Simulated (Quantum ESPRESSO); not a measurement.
# MgO: zone-centre modes as displacements

MgO in the hexagonal space group P6₃/mmc, a = 3.492 Å and c = 4.194 Å. Drawn are three of the zone-centre modes. The arrows give direction and relative size of each atom's displacement. Modes computed with PBEsol in Quantum ESPRESSO (a plane-wave cutoff of 1143 eV and 9 × 9 × 6 k-points), at the computed lattice constants.

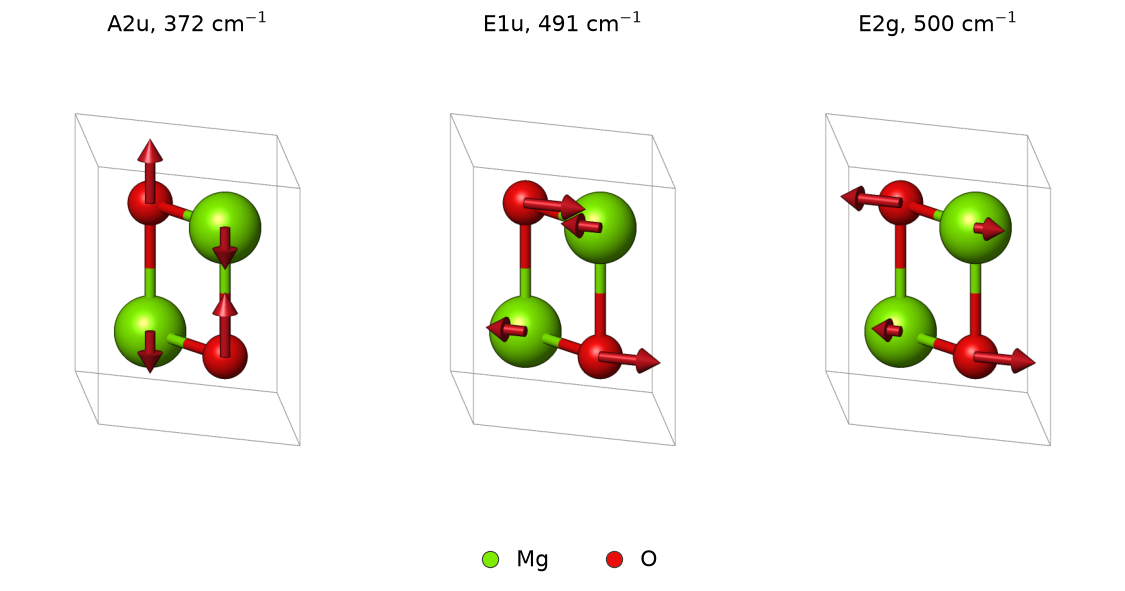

The A2u mode at 372 cm⁻¹: O has 60 % of the kinetic energy. It absorbs infrared light. The E1u mode at 491 cm⁻¹ is twofold, so the motion can also point elsewhere; in it O has 60 % of the kinetic energy. The E2g mode at 500 cm⁻¹ is twofold, so the motion can also point elsewhere; in it O has 74 % of the kinetic energy. It absorbs no infrared light. The electric field that a polar vibration sets up near the zone centre splits off a longitudinal mode at a higher frequency, which isn't drawn here.

MgO normally takes another structure (Fm3̄m).

Wall times in the study that this comes from, which may hold more runs than are used here (PBEsol, MgO, 4 atoms, k-mesh 9×9×6, cutoff 84 Ry), on shared hosts:

| program | run | hardware | wall time |
| --- | --- | --- | --- |
| Quantum ESPRESSO's pw.x | SCF | 4 MPI ranks of Arm Neoverse V1 | 14 s |
| Quantum ESPRESSO's ph.x | phonons by linear response | 4 MPI ranks of Arm Neoverse V1 | 7 min |
| Quantum ESPRESSO's dynmat.x | zone-centre modes, IR and Raman | 1 thread of Arm Neoverse V1 | 0.45 s |

Each time is that of one step. Some steps read the files of earlier runs, which need not all be listed here.

[This study's Quantum ESPRESSO runs used version 7.5.]
